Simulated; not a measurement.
# Optical response of a layer of TeWSe (model structure)

Wanted: the polarisability per area and the absorbance of a TeWSe (model structure) sheet. The structure is a model built here, which may or may not match a known phase.

Program: an electronic-structure code. Level of theory: DFT, PBE, plane-wave PAW, default files, scalar-relativistic, independent-particle optical response without local fields. Results are calculated unless marked as measured.

## 1. Set-up

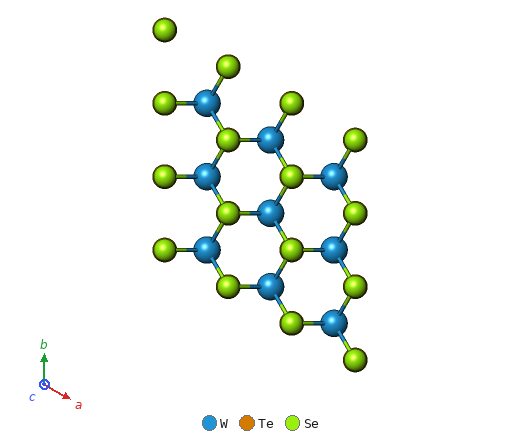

The cell as given, from above (tungsten blue, tellurium orange, selenium green). 3×3×1 cells are drawn. Bonds to atoms that aren't drawn are left out. Some periodic images of atoms are drawn too.

The cell holds 3 atoms: 1 W, 1 Te and 1 Se. Its edges and angles: a = 3.429 Å, b = 3.429 Å, c = 30.708 Å, α = 90.0°, β = 90.0°, γ = 120.0°. The Te of the upper face replaced by Se in a single layer of Te2W. Vacuum lies along c. The height across the vacuum is the one that the program set for its solve, not the one typed.

## 2. Relaxation

The structure was built or cut out here, so it is relaxed before any spectrum is computed.

This step: DFT, PBE, plane-wave PAW, default files, scalar-relativistic, relaxation.

The input, input.yaml:

```yaml
crystal:
  lattice:
    - [3.42890191, 0.0, 0.0]
    - [-1.71445096, 2.96951616, 0.0]
    - [0.0, 0.0, 19.58657358]
  atoms:
    - { symbol: W, position: [0.66666667, 0.33333333, 0.5] }
    - { symbol: Te, position: [0.0, 0.0, 0.41182941] }
    - { symbol: Se, position: [0.0, 0.0, 0.58817059] }
  periodic: [true, true, false]
kpoints:
  mp_grid: { grid: [8, 8, 1] }
scf:
  occupations: { method: fermi_dirac, width: 0.05 }
hamiltonian:
  xc: pbe
  pseudopotentials: { kind: paw }
output:
  forces: true
  stress: true
relax:
  f_tol: 0.02
  max_steps: 50
  cell: {}
```

Run with:

```console
$ dft run input.yaml --threads 4 --pin off --max-ram 8192MiB --backend cpu --events-out ev --progress --plain --runs-dir out
```

Numbers of over 12 decimals in the logs are rounded to 6 here.

The log of the run:

```text
Warning: crystal.periodic: the lattice vector that does not repeat stood 0.000° off the slab's normal, 19.587 Å along it as the deck builds it. The run solves the slab on a vector along the normal, 30.708 Å long, with every atom where it was (on the deck's vector they left 16.13 Å outside them, and the widest stretch free of ions among them is 1.73 Å). A fractional position that the run reports is one of the run's ce [...]
crystal.periodic: the lattice vector that does not repeat stood 0.000° off the slab's normal, 19.587 Å along it as the deck builds it. The run solves the slab on a vector along the normal, 30.708 Å long, with every atom where it was (on the deck's vector they left 16.13 Å outside them, and the widest stretch free of ions among them is 1.73 Å). A fractional position that the run reports is one of the run's cell, which [...]
Engine: dft, x86_64-unknown-linux-gnu
Pseudopotentials: kind: paw
Pseudopotential: W, paw, valence charge 14, recommended cutoff 420 eV (normal), W.paw
Pseudopotential: Te, paw, valence charge 16, recommended cutoff 420 eV (normal), Te.paw
Pseudopotential: Se, paw, valence charge 16, recommended cutoff 420 eV (normal), Se.paw
Functional definition: PBE
  parameter kappa = 0.804
  parameter beta = 0.066725
  exchange = pbe_x(kappa = kappa, mu = beta*pi^2/3)
  correlation = pbe_c(beta = beta)
Crystal: 3 atoms, lattice volume = 312.673 Å³
Basis set: ecut = 420 eV, 6091 PW (Γ), exchange–correlation on 48×48×432 points (8 copies of the dense FFT grid, shifted against one another)
Bands: 28, of which v1, the nominal top of the filled ones, is band 23 counted from 1 (22 counted from 0)
Symmetry: 6 space group operations
Space group: P3m1 (ITA 156), of the structure as read, at distance tolerance 6.8e-5 Å
k-points: 10 of 64 (time reversal used)
Non-local potential: W, projectors of the file, l = 0: 3, l = 1: 2, l = 2: 2, l = 3: 1
Non-local potential: Te, projectors of the file, l = 0: 2, l = 1: 2, l = 2: 2, l = 3: 2
Non-local potential: Se, projectors of the file, l = 0: 2, l = 1: 2, l = 2: 3, l = 3: 1
PAW form: soft (Blöchl's): semilocal exchange-correlation on the pseudo side does not see the compensation charge
PAW one-centre angular grid: W, 590 points (default); XC on 64 Gauss nodes
PAW one-centre angular grid: Te, 590 points (default); XC on 64 Gauss nodes
PAW one-centre angular grid: Se, 590 points (default); XC on 64 Gauss nodes
Initial density: superposition of atomic densities (neutral atoms: chi_scale 0, normalization atom), corrected by the library's trained network
Initial wavefunctions: pseudopotential atomic-orbital guess
Functional: x = pbe(κ = 0.804, μ = 0.219515), c = pbe(β = 0.066725)
SCF iter   1: F=—  HF=-22834.484602 eV  |F-HF|=—  |Δ(HF+E_count)|=         —  Δρ=2.23e-3  dr2=1.39e-2  ethr=1.77e-3  ⟨swp⟩=14.8  Hψ=2019  notcnv=0
preconditioner: auto → Resta (q_TF=auto, 1.982 Å⁻¹)  ε∞=2.2  [insulator: Δε(μ)=1.655 eV  Ē_g=8.136 eV  σ=0.050 eV  W_gap=1.00  n_scr=18 (ndim 8)  ℏωp=8.9 eV  f_vac=0.760  D(μ)=0.00/eV (n_scr^D=0)  ε∞_Penn≈2.2  vacuum switching on, ρ_ref=4.8e-3 e/Å³]
SCF iter   2: F=—  HF=-22834.493280 eV  |F-HF|=—  |Δ(HF+E_count)|=   8.68e-3  Δρ=1.32e-3  dr2=2.53e-2  ethr=3.01e-5  ⟨swp⟩=3.8  Hψ=785  notcnv=0  defer=1
SCF iter   3: F=—  HF=-22834.492991 eV  |F-HF|=—  |Δ(HF+E_count)|=   2.88e-4  Δρ=9.62e-4  dr2=8.60e-3  ethr=3.01e-5  ⟨swp⟩=3.0  Hψ=484  notcnv=0  defer=1
SCF iter   4: F=—  HF=-22834.493535 eV  |F-HF|=—  |Δ(HF+E_count)|=   5.44e-4  Δρ=5.15e-4  dr2=1.83e-3  ethr=1.87e-5  ⟨swp⟩=2.6  Hψ=409  notcnv=0  defer=1
SCF iter   5: F=—  HF=-22834.493597 eV  |F-HF|=—  |Δ(HF+E_count)|=   6.16e-5  Δρ=1.48e-4  dr2=1.00e-4  ethr=3.98e-6  ⟨swp⟩=3.0  Hψ=425  notcnv=0  defer=1
SCF iter   6: F=—  HF=-22834.493590 eV  |F-HF|=—  |Δ(HF+E_count)|=   6.93e-6  Δρ=4.49e-5  dr2=6.34e-6  ethr=2.17e-7  ⟨swp⟩=3.0  Hψ=488  notcnv=0  defer=1
SCF iter   7: F=—  HF=-22834.493594 eV  |F-HF|=—  |Δ(HF+E_count)|=   4.08e-6  Δρ=1.06e-5  dr2=5.17e-7  ethr=1.38e-8  ⟨swp⟩=3.3  Hψ=559  notcnv=0  defer=1
SCF iter   8: F=-22834.493595 eV  HF=-22834.493595 eV  |F-HF|=4.44e-8  |Δ(HF+E_count)|=   8.06e-7  Δρ=3.26e-6  dr2=5.36e-8  ethr=2.17e-10  ⟨swp⟩=8.1  Hψ=1370  notcnv=0
SCF 1 converged in 8 iterations: F = -22834.493595 eV  dr2 = 5.36e-8
  greatest PAW one-centre occupation: 1.000 electrons in one spin orbital (limit 2), on the Se atom at site 2 (counted from 0), in its partial waves of l = 2
relax step   1: F+E_penalty+E_count = -22834.49359508 eV  Δ(F+E_penalty+E_count) = +0.000e0 eV  max|allowed force component| = 3.302e0 eV/Å  Δτ_max = 0.0000 Å  P = +1.983 N/m  Ω = 312.673 Å³  fix = [c, alpha, beta]  reactions: c +0.000 N/m  (8 SCF iters, dr2 threshold 1.00e-7 eV, accepted)
Crystal: 3 atoms, lattice volume = 314.767 Å³
Basis set: ecut = 420 eV, 6115 PW (Γ), exchange–correlation on 48×48×432 points (8 copies of the dense FFT grid, shifted against one another)
Initial density: handed on by an earlier stage of this run
Initial wavefunctions: those handed on with the density
iter 1 solved again at ethr=5.45e-4 eV; its pass at ethr=3.10e-3 eV (dr2=2.51e-1 eV) is discarded
SCF iter   1: F=—  HF=-22834.409521 eV  |F-HF|=—  |Δ(HF+E_count)|=         —  Δρ=5.46e-3  dr2=2.47e-1  ethr=5.45e-4  ⟨swp⟩=1.7  Hψ=2073  notcnv=0
preconditioner: auto → Resta (q_TF=auto, 1.980 Å⁻¹)  ε∞=2.3  [insulator: Δε(μ)=0.989 eV  Ē_g=7.931 eV  σ=0.050 eV  W_gap=1.00  n_scr=18 (ndim 8)  ℏωp=8.9 eV  f_vac=0.754  D(μ)=0.00/eV (n_scr^D=0)  ε∞_Penn≈2.3  vacuum switching on, ρ_ref=4.6e-3 e/Å³]
SCF iter   2: F=—  HF=-22834.426494 eV  |F-HF|=—  |Δ(HF+E_count)|=   1.70e-2  Δρ=4.08e-3  dr2=5.94e-1  ethr=5.36e-4  ⟨swp⟩=4.5  Hψ=539  notcnv=0  recentre
SCF iter   3: F=—  HF=-22834.388637 eV  |F-HF|=—  |Δ(HF+E_count)|=   3.79e-2  Δρ=3.26e-3  dr2=1.00e-1  ethr=5.36e-4  ⟨swp⟩=3.9  Hψ=556  notcnv=0  defer=1
SCF iter   4: F=—  HF=-22834.380612 eV  |F-HF|=—  |Δ(HF+E_count)|=   8.02e-3  Δρ=1.49e-3  dr2=1.23e-2  ethr=2.18e-4  ⟨swp⟩=3.0  Hψ=454  notcnv=0  defer=1
SCF iter   5: F=—  HF=-22834.380062 eV  |F-HF|=—  |Δ(HF+E_count)|=   5.51e-4  Δρ=3.63e-4  dr2=3.38e-4  ethr=2.67e-5  ⟨swp⟩=2.2  Hψ=403  notcnv=0  defer=1
SCF iter   6: F=—  HF=-22834.380081 eV  |F-HF|=—  |Δ(HF+E_count)|=   1.92e-5  Δρ=9.57e-5  dr2=4.29e-5  ethr=7.35e-7  ⟨swp⟩=3.3  Hψ=532  notcnv=0  defer=1
SCF iter   7: F=—  HF=-22834.380071 eV  |F-HF|=—  |Δ(HF+E_count)|=   9.97e-6  Δρ=2.38e-5  dr2=2.21e-6  ethr=9.32e-8  ⟨swp⟩=2.5  Hψ=417  notcnv=0  defer=1
[...]
SCF iter   1: F=—  HF=-22834.699462 eV  |F-HF|=—  |Δ(HF+E_count)|=         —  Δρ=2.68e-3  dr2=5.04e-2  ethr=1.15e-4  ⟨swp⟩=2.6  Hψ=1900  notcnv=0
preconditioner: auto → Resta (q_TF=auto, 1.980 Å⁻¹)  ε∞=2.3  [insulator: Δε(μ)=1.566 eV  Ē_g=7.927 eV  σ=0.050 eV  W_gap=1.00  n_scr=18 (ndim 8)  ℏωp=8.9 eV  f_vac=0.757  D(μ)=0.00/eV (n_scr^D=0)  ε∞_Penn≈2.3  vacuum switching on, ρ_ref=4.6e-3 e/Å³]
SCF iter   2: F=—  HF=-22834.701573 eV  |F-HF|=—  |Δ(HF+E_count)|=   2.11e-3  Δρ=1.91e-3  dr2=1.00e-1  ethr=1.10e-4  ⟨swp⟩=3.9  Hψ=519  notcnv=0
SCF iter   3: F=—  HF=-22834.693719 eV  |F-HF|=—  |Δ(HF+E_count)|=   7.85e-3  Δρ=1.17e-3  dr2=1.06e-2  ethr=1.10e-4  ⟨swp⟩=3.4  Hψ=501  notcnv=0
SCF iter   4: F=—  HF=-22834.693054 eV  |F-HF|=—  |Δ(HF+E_count)|=   6.65e-4  Δρ=6.53e-4  dr2=3.86e-3  ethr=2.30e-5  ⟨swp⟩=2.9  Hψ=471  notcnv=0
SCF iter   5: F=—  HF=-22834.692657 eV  |F-HF|=—  |Δ(HF+E_count)|=   3.97e-4  Δρ=1.85e-4  dr2=8.24e-5  ethr=8.40e-6  ⟨swp⟩=2.8  Hψ=421  notcnv=0  defer=1
SCF iter   6: F=—  HF=-22834.692640 eV  |F-HF|=—  |Δ(HF+E_count)|=   1.77e-5  Δρ=6.75e-5  dr2=3.09e-5  ethr=1.79e-7  ⟨swp⟩=4.2  Hψ=582  notcnv=0  defer=1
SCF iter   7: F=—  HF=-22834.692637 eV  |F-HF|=—  |Δ(HF+E_count)|=   2.51e-6  Δρ=1.72e-5  dr2=3.21e-6  ethr=6.72e-8  ⟨swp⟩=2.6  Hψ=384  notcnv=0  defer=1
SCF iter   8: F=—  HF=-22834.692634 eV  |F-HF|=—  |Δ(HF+E_count)|=   3.38e-6  Δρ=8.82e-6  dr2=7.67e-7  ethr=6.97e-9  ⟨swp⟩=2.8  Hψ=501  notcnv=0  defer=1
SCF iter   9: F=—  HF=-22834.692634 eV  |F-HF|=—  |Δ(HF+E_count)|=   4.99e-8  Δρ=1.14e-6  dr2=8.19e-9  ethr=1.67e-9  ⟨swp⟩=2.8  Hψ=384  notcnv=0  defer=1
SCF iter  10: F=—  HF=-22834.692634 eV  |F-HF|=—  |Δ(HF+E_count)|=   2.54e-9  Δρ=3.00e-7  dr2=3.56e-10  ethr=1.78e-11  ⟨swp⟩=4.1  Hψ=620  notcnv=0  defer=1
SCF iter  11: F=-22834.692634 eV  HF=-22834.692634 eV  |F-HF|=4.00e-11  |Δ(HF+E_count)|=  9.50e-10  Δρ=6.01e-8  dr2=1.43e-11  ethr=1.00e-12  ⟨swp⟩=9.0  Hψ=2077  notcnv=0
SCF 3 converged in 11 iterations: F = -22834.692634 eV  dr2 = 1.43e-11
relax step   3: F+E_penalty+E_count = -22834.69263363 eV  Δ(F+E_penalty+E_count) = -1.990e-1 eV  max|allowed force component| = 5.620e-1 eV/Å  Δτ_max = 0.0958 Å  P = -0.961 N/m  Ω = 315.228 Å³  energy of the carried Pulay correction = -1.108e-4 eV  fix = [c, alpha, beta]  reactions: c -0.000 N/m  (11 SCF iters, accepted)
[...]
relax step   4: F+E_penalty+E_count = -22834.70492435 eV  Δ(F+E_penalty+E_count) = -1.229e-2 eV  max|allowed force component| = 1.511e-1 eV/Å  Δτ_max = 0.0321 Å  P = -0.297 N/m  Ω = 315.929 Å³  energy of the carried Pulay correction = -1.410e-4 eV  fix = [c, alpha, beta]  reactions: c -0.000 N/m  (7 SCF iters, dr2 threshold 3.00e-7 eV, accepted)
[...]
relax step   5: F+E_penalty+E_count = -22834.70598607 eV  Δ(F+E_penalty+E_count) = -1.062e-3 eV  max|allowed force component| = 5.134e-2 eV/Å  Δτ_max = 0.0087 Å  P = +0.074 N/m  Ω = 313.762 Å³  energy of the carried Pulay correction = -4.734e-5 eV  fix = [c, alpha, beta]  reactions: c +0.000 N/m  (7 SCF iters, dr2 threshold 3.00e-7 eV, accepted)
[...]
relax step   6: F+E_penalty+E_count = -22834.70606119 eV  Δ(F+E_penalty+E_count) = -7.512e-5 eV  max|allowed force component| = 3.506e-4 eV/Å  Δτ_max = 0.0020 Å  P = -0.002 N/m  Ω = 314.213 Å³  energy of the carried Pulay correction = -6.688e-5 eV  fix = [c, alpha, beta]  reactions: c -0.000 N/m  (5 SCF iters, dr2 threshold 1.65e-7 eV, accepted)
Initial wavefunctions: pseudopotential atomic-orbital guess (no wavefunctions were taken with the density)
iter 1 solved again at ethr=1.13e-7 eV; its pass at ethr=3.10e-3 eV (dr2=5.19e-5 eV) is discarded
SCF iter   1: F=—  HF=-22834.704360 eV  |F-HF|=—  |Δ(HF+E_count)|=         —  Δρ=6.62e-5  dr2=3.91e-7  ethr=1.13e-7  ⟨swp⟩=6.8  Hψ=3239  notcnv=0
preconditioner: auto → Resta (q_TF=auto, 1.981 Å⁻¹)  ε∞=2.2  [insulator: Δε(μ)=1.651 eV  Ē_g=8.033 eV  σ=0.050 eV  W_gap=1.00  n_scr=18 (ndim 8)  ℏωp=8.9 eV  f_vac=0.758  D(μ)=0.00/eV (n_scr^D=0)  ε∞_Penn≈2.2  vacuum switching on, ρ_ref=4.7e-3 e/Å³]
SCF iter   2: F=—  HF=-22834.705446 eV  |F-HF|=—  |Δ(HF+E_count)|=   1.09e-3  Δρ=3.32e-5  dr2=1.86e-7  ethr=8.50e-10  ⟨swp⟩=4.5  Hψ=738  notcnv=0
SCF iter   3: F=—  HF=-22834.705957 eV  |F-HF|=—  |Δ(HF+E_count)|=   5.10e-4  Δρ=1.28e-5  dr2=6.58e-7  ethr=4.04e-10  ⟨swp⟩=3.9  Hψ=510  notcnv=0  recentre
SCF iter   4: F=—  HF=-22834.706115 eV  |F-HF|=—  |Δ(HF+E_count)|=   1.59e-4  Δρ=1.59e-6  dr2=8.00e-9  ethr=4.04e-10  ⟨swp⟩=3.3  Hψ=425  notcnv=0
SCF iter   5: F=—  HF=-22834.706123 eV  |F-HF|=—  |Δ(HF+E_count)|=   8.13e-6  Δρ=3.45e-7  dr2=2.06e-9  ethr=1.74e-11  ⟨swp⟩=3.9  Hψ=531  notcnv=0
SCF iter   6: F=—  HF=-22834.706123 eV  |F-HF|=—  |Δ(HF+E_count)|=   6.17e-7  Δρ=2.73e-7  dr2=2.20e-10  ethr=4.48e-12  ⟨swp⟩=2.8  Hψ=377  notcnv=0
SCF iter   7: F=—  HF=-22834.706123 eV  |F-HF|=—  |Δ(HF+E_count)|=   4.92e-7  Δρ=8.69e-8  dr2=2.16e-11  ethr=1.00e-12  ⟨swp⟩=3.1  Hψ=420  notcnv=0
SCF iter   8: F=-22834.706123 eV  HF=-22834.706123 eV  |F-HF|=6.18e-9  |Δ(HF+E_count)|=   1.26e-7  Δρ=1.82e-8  dr2=1.11e-12  ethr=1.00e-12  ⟨swp⟩=10.4  Hψ=1662  notcnv=0
SCF 7 converged in 8 iterations: F = -22834.706123 eV  dr2 = 1.11e-12
relax step   7: F+E_penalty+E_count = -22834.70612347 eV  Δ(F+E_penalty+E_count) = -6.228e-5 eV  max|allowed force component| = 3.771e-4 eV/Å  Δτ_max = 0.0000 Å  P = -0.003 N/m  Ω = 314.213 Å³  fix = [c, alpha, beta]  reactions: c -0.000 N/m  stress off target by 2.64e-3 N/m on what of the cell is left free  SCF on the basis re-selected at this cell (its energy is not comparable with the rows above)  (8 SCF iters)
basis re-selected at this cell: Δ(F+E_penalty+E_count) = -6.228e-5 eV, ΔP = -0.000 N/m vs the last step (what re-selecting the basis moved, of the pressure what is left beyond the Pulay correction that the steps carried, after the strain that the cell walked since its last selection, with what the two solves' SCF thresholds leave and, on support functions, any second-order correction that the steps lacked; it is no m [...]
SCF converged after 8 iterations
Free energy (F): -22834.706123 eV
Harris-Foulkes:  -22834.706123 eV  (|F-HF|=6.18e-9)
Internal energy: -22834.706123 eV  (E = F + TS)
E sigma→0 (E₀):  -22834.706123 eV
Entropy (-TS):   -0.000000 eV (-0.000 meV/atom)
Fermi energy:    -4.243200 eV
--- Per-component energies (eV) ---
  E_band       = -1530.944897
  E_kinetic    = 749.584885
  E_local      = -114645.698573  (includes V_loc(G=0)·N_el)
  E_nonlocal   = -903.950362
  E_hartree    = 56998.922495
  E_xc         = -495.329335
  E_vxc        = -441.035266  (∫ρ·V_xc dr)
  E_paw        = -15137.142009  (= ΣΔE_a)
  E_vpaw       = -287.689901  (= ΣTr[D̂ρ^β])
  E_aug_tail   = -0.000832  (compensation charges beyond the density's cutoff)
  E_ewald      = 50598.907607
  E_smearing   = -0.000000  (= −TS)
  E_closure    = 0.000000  (closes the sum)
  Σ components = -22834.706123   (vs F -22834.706123, Δ=0.00e0)
--- Forces (eV/Å), atoms counted from 1 ---
  atom   1  W      0.00000000    -0.00000000     0.00006698
  atom   2  Te     0.00000000     0.00000000     0.00030987
  atom   3  Se     0.00000000     0.00000000    -0.00037725
  max |Σ_I F_I| component: 3.92e-7 eV/Å
--- 2D stress c σ (N/m, compression-positive) ---
       -0.002642       0.000000      -0.000000
        0.000000      -0.002642      -0.000000
       -0.000000      -0.000000      -0.000000
  P = ½ c Tr σ = -0.0026 N/m
--- Relaxed structure (6 steps of the walk, 5 accepted, 1 SCFs on fresh bases) ---
  F+E_penalty+E_count = -22834.70612347 eV   max|allowed force component| = 3.771e-4 eV/Å   (the final SCF, on the basis selected at the relaxed cell)
  cell:  # Å, volume = 314.2129 Å³
    - [3.437336, 2.8938520920458438e-9, 0]
    - [-1.718668, 2.976821, 0]
    - [0, 0, 30.707839]
  atoms:
    - { symbol: W, position: [0.666667, 0.333333, 0.321620] }
    - { symbol: Te, position: [2.0559685587593038e-17, -6.167905696957429e-17, 0.260640] }
    - { symbol: Se, position: [2.0559685587593038e-17, -6.167905696957429e-17, 0.374495] }
```

The job ended after 18 s (4 threads of Intel Xeon Platinum 8259CL at 2.50GHz (Skylake/Cascade Lake), shared host; peak memory 0.7 GiB).

With the open boundary the program solves in a cell lengthened to 30.7 Å along the normal; volumes below are of that cell.

Relaxation path:

```tsv
step	energy less that of the first step (eV)	largest force component (eV/Å)	volume (Å³)
1	0.0000	3.3019	312.67
2	0.1135	3.4396	314.77
3	-0.1990	0.5620	315.23
4	-0.2113	0.1511	315.93
5	-0.2124	0.0513	313.76
6	-0.2125	0.0004	314.21
7*	-0.2125	0.0004	314.21
```

Relaxation steps marked * repeat the geometry before them on a plane-wave basis chosen anew for their cell, so energy and pressure can jump there. Relaxation step 2 was tried and not accepted.

Forces are held to the 6 operations that the run works with; a distortion that breaks them can't arise in this run.

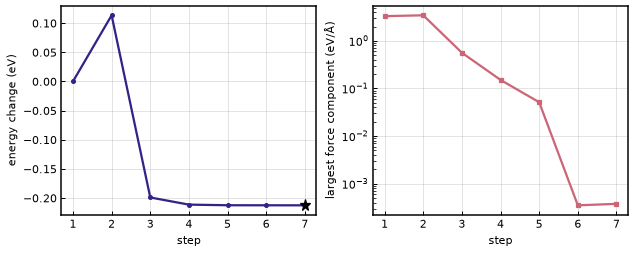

Energy and largest force along the relaxation. Stars mark steps on a basis chosen anew.

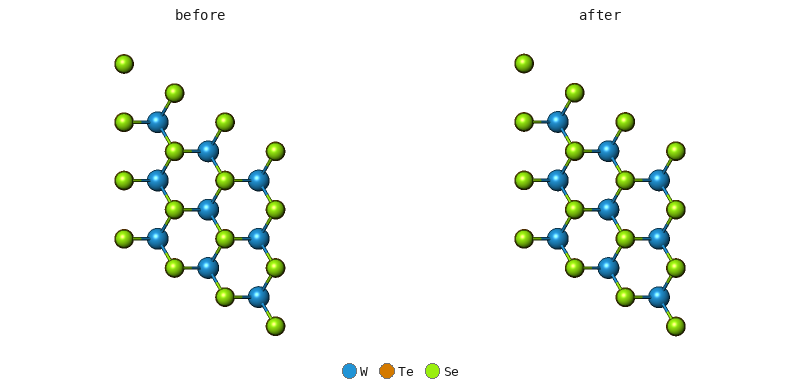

Before and after, at one scale. Bonds to atoms that aren't drawn are left out.

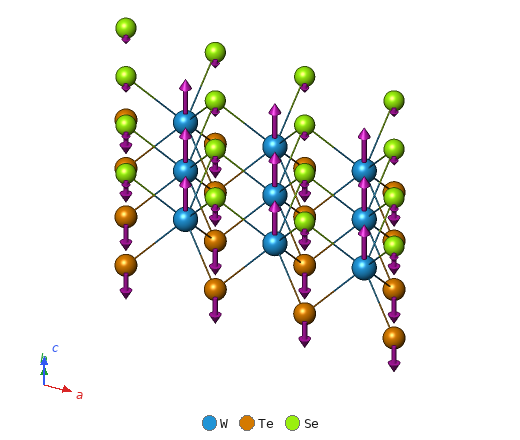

Displacements in the relaxation, exaggerated, measured against the changing cell; the longest in the cell stands for 0.08 Å. Bonds to atoms that aren't drawn are left out. 3×3×1 cells are drawn. Some periodic images of atoms are drawn too.

```tsv
cell as run	before	after	change
a (Å)	3.429	3.437	+0.2 %
b (Å)	3.429	3.437	+0.2 %
```

The atoms that moved most (Å, along periodic axes as changes of fractional coordinates times the final cell, across vacuum about the mean position):

```tsv
atom	dx	dy	dz	length
W1	0.000	0.000	0.083	0.083
Te2	0.000	0.000	-0.063	0.063
Se3	0.000	0.000	-0.020	0.020
```

Final coordinates:

```
W Te Se
1.0
     3.43734    0.00000    0.00000
    -1.71867    2.97682    0.00000
     0.00000    0.00000   30.70784
W Te Se
1 1 1
Direct
  0.66667 0.33333 0.32162
  0.00000 0.00000 0.26064
  0.00000 0.00000 0.37449
```

The relaxation ends with a largest force component of 3.8e-4 eV/Å.

[end of part 1 of 2]

[Logs are printed without paths, hosts, clocks, repeated set-up lines and the standing remarks that a program may print on its own settings, such as how far it seeks lower states.]

[Hosts, paths, dates, database ids (printed as entryN), source tags and the programs' standing remarks are cut or masked in the printed files.]
